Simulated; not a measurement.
# Electron bands of La₂O₃

La₂O₃ in the trigonal space group P3̄m1, with a = 3.931 Å and c = 6.112 Å. The plot shows bands taken from a PBE calculation by the program (a plane-wave cutoff of 420 eV and 12 × 12 × 4 k-points). Dots are the computed points. Zero is the top of the valence band.

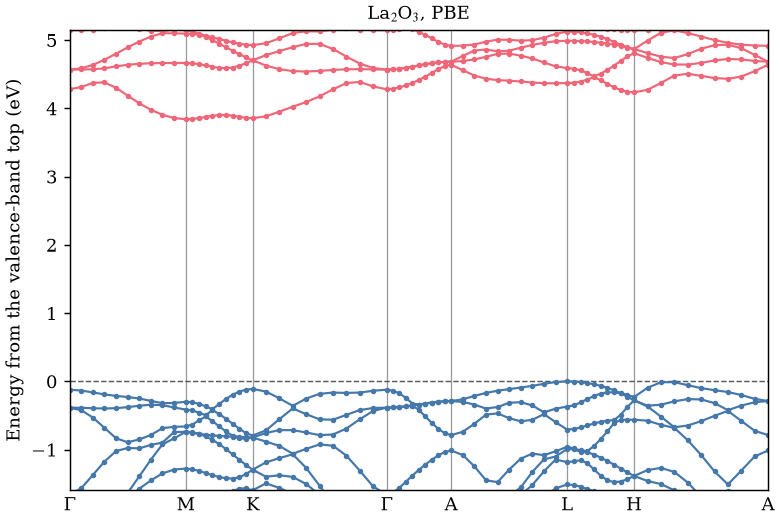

On the lines shown, the highest filled state is at L, the lowest empty one at M. That makes an indirect gap of 3.84 eV. Vertical transitions start at 3.97 eV, at K. Another maximum, between H and A (about 30 % of the way from H), lies only 12 meV lower. Another minimum, at K, lies only 14 meV higher. Gaps from PBE tend to fall short of measured ones, often by a third or more.

The run (SCF and bands, PBE, La2O3, 5 atoms, k-mesh 12×12×4, cutoff 420 eV) took 7 s on 1 × NVIDIA H100 80GB HBM3 (shared by up to 3 runs) with 3 threads of AMD EPYC 7R13 (Zen 3), shared host.
